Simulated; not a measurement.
# Magnons of EuIr₂

EuIr₂ (space group Fd3̄m, No. 227); a = 7.634 Å. Magnons computed with LDA with a Hubbard term (U − J = 6.0 eV on Eu, a chosen value on which the result depends), from exchange couplings between the atomic moments.

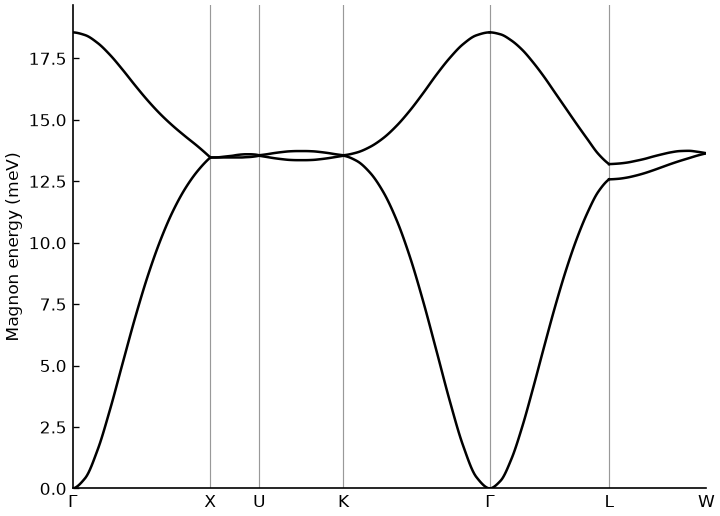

The order computed is ferromagnetic, with moments of 6.84 μB on Eu. It is the lowest of the few orders that were tried for this material, which needn't be the order found in nature. Two branches, one for each magnetic atom of the cell, reach up to 18.6 meV, at Γ. From Γ towards X the energy starts as the square of the wavevector, as it should in a ferromagnet. Spin–orbit coupling, which would open a small gap at Γ, and the damping by electron–hole excitations are left out. In a metal that damping can wash out the upper part of the spectrum.

Whether EuIr₂ takes this structure at room conditions isn't tested here.

Run time: 28 min on 4 threads of Arm Neoverse V2, shared host (SCF, exchange couplings and bands, from a saved state, LDA+U, spin-polarised, EuIr2, 6 atoms, k-mesh 8×8×8, cutoff 420 eV). The earlier runs whose files it reads are not counted.
